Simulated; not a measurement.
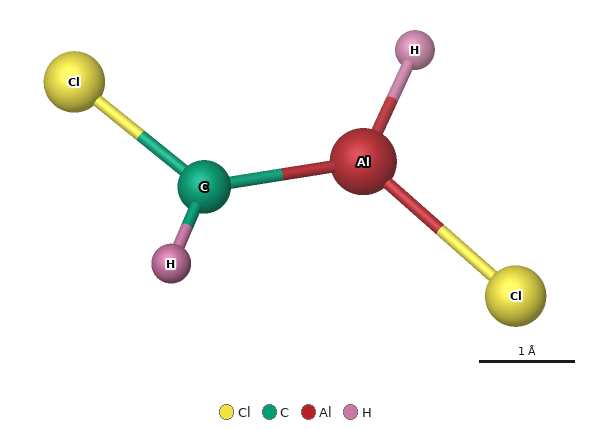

Fig. 1: The structure (ball-and-stick view, seen at a tilt). Sticks mark near contacts.

## Single-point calculation, with input and output: CH₂AlCl₂ (charge −1)

System: CH₂AlCl₂, charge −1.
Method: RKS B3LYP-D4/def2-TZVPPD.

The geometry comes from this level: PBE0-D4/def2-TZVPD.

The input:
```yaml
crystal:
  periodic: [false, false, false]
  atoms:
    - {symbol: Cl, position_ang: [0.171887, 2.282694, -1.984120]}
    - {symbol: C, position_ang: [-0.511103, 1.042753, -0.895026]}
    - {symbol: Al, position_ang: [0.500906, -0.251045, -0.098944]}
    - {symbol: Cl, position_ang: [-0.437630, -1.722492, 1.218600]}
    - {symbol: H, position_ang: [-1.581173, 1.206833, -0.810188]}
    - {symbol: H, position_ang: [2.072660, -0.520389, -0.201793]}
basis:
  gaussian: {orbitals: "def2-TZVPPD.json"}
total_charge: -1
hamiltonian: {xc: {name: B3LYP}, dispersion: d4}
```

Launch command:
```bash
dft run in.yaml --threads 2 --pin off --events-out ev --progress --plain --max-ram 4352MiB
```

Log:
```
Functional definition: B3LYP
  name "B3LYP"
  cite "Stephens, Devlin, Chabalowski & Frisch, J. Phys. Chem. 98, 11623 (1994) doi:10.1021/j100096a001"
  cite "Becke, Phys. Rev. A 38, 3098 (1988) doi:10.1103/PhysRevA.38.3098"
  cite "Lee, Yang & Parr, Phys. Rev. B 37, 785 (1988) doi:10.1103/PhysRevB.37.785"
  cite "Vosko, Wilk & Nusair, Can. J. Phys. 58, 1200 (1980) doi:10.1139/p80-159"
  parameter a0 = 0.2
  parameter ax = 0.72
  parameter ac = 0.81
  exchange = (1 - a0 - ax)*slater_x + ax*b88_x + a0*exact_x
  correlation = (1 - ac)*vwn_rpa_c + ac*lyp_c
1268 factors; their error is unknown
mean field evaluation 1: about -32711.8197 eV, gradient 4.6e1 eV
mean field evaluation 2: about -32692.7801 eV, gradient 8.2e1 eV
mean field evaluation 4: about -32716.8761 eV, gradient 5.6e0 eV
mean field evaluation 8: about -32717.0068 eV, gradient 2.5e-1 eV
mean field evaluation 16: about -32717.0069 eV, gradient 3.9e-5 eV
mean field -32717.00687426 eV, -1202.3278262452 hartree, gradient 3.9e-5 eV, S^2 0.000000; 0 other end points of the search recorded, 0 dependent functions left out
reference -32717.00715605 eV, -1202.3278366007 hartree; 28, 28 occupied and 193, 193 virtual orbitals, 1268 factors
Total energy: -32717.27031087 eV, -1202.3375073623 hartree
```

Key numbers:

| quantity | value |
| --- | --- |
| outcome | converged |
| total energy | −32717.2703 eV |
| mean-field energy | −32717.0072 eV |
| dispersion energy | −0.2632 eV |
| SCF solution under orbital rotations | stable |
| hardware | 2 threads of Arm Neoverse V1, 23 GiB of memory available, shared host |
| wall time | 4.5 s (CPU time 8.8 s) |
| peak memory | 0.43 GiB |
